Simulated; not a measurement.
# How the atoms of ZnS vibrate

Wurtzite-2H (ZnS) in the hexagonal space group P6₃mc, a = 3.845 Å and c = 6.305 Å. Drawn are three of the zone-centre modes. The arrows give direction and relative size of each atom's displacement. Modes computed with PBE by linear response, at the computed lattice constants.

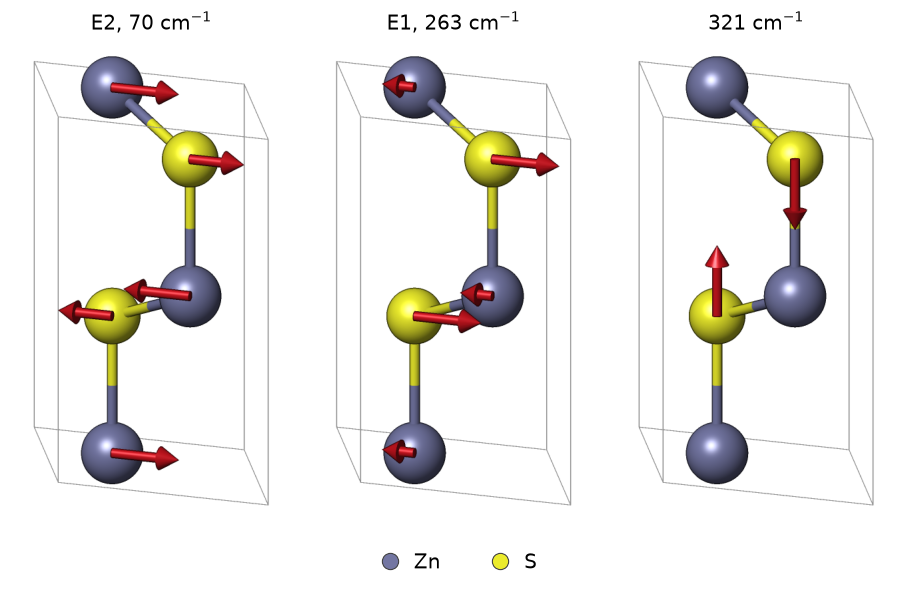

- The E2 mode at 70 cm⁻¹ is twofold, so the motion can also point elsewhere; in it Zn has 76 % of the kinetic energy. It absorbs no infrared light.
- The E1 mode at 263 cm⁻¹ is twofold, so the motion can also point elsewhere; in it S has 67 % of the kinetic energy. It absorbs infrared light.
- The mode at 321 cm⁻¹: S has 97 % of the kinetic energy. It absorbs no infrared light.
- The electric field that a polar vibration sets up near the zone centre splits off a longitudinal mode at a higher frequency, which isn't drawn here.

Measured cost: 8.2 min on 4 threads of Intel Xeon at 2.50GHz (Skylake/Cascade Lake), shared host (DFPT phonons, PBE, ZnS, 4 atoms, k-mesh 9×9×4, cutoff 1142.9 eV).
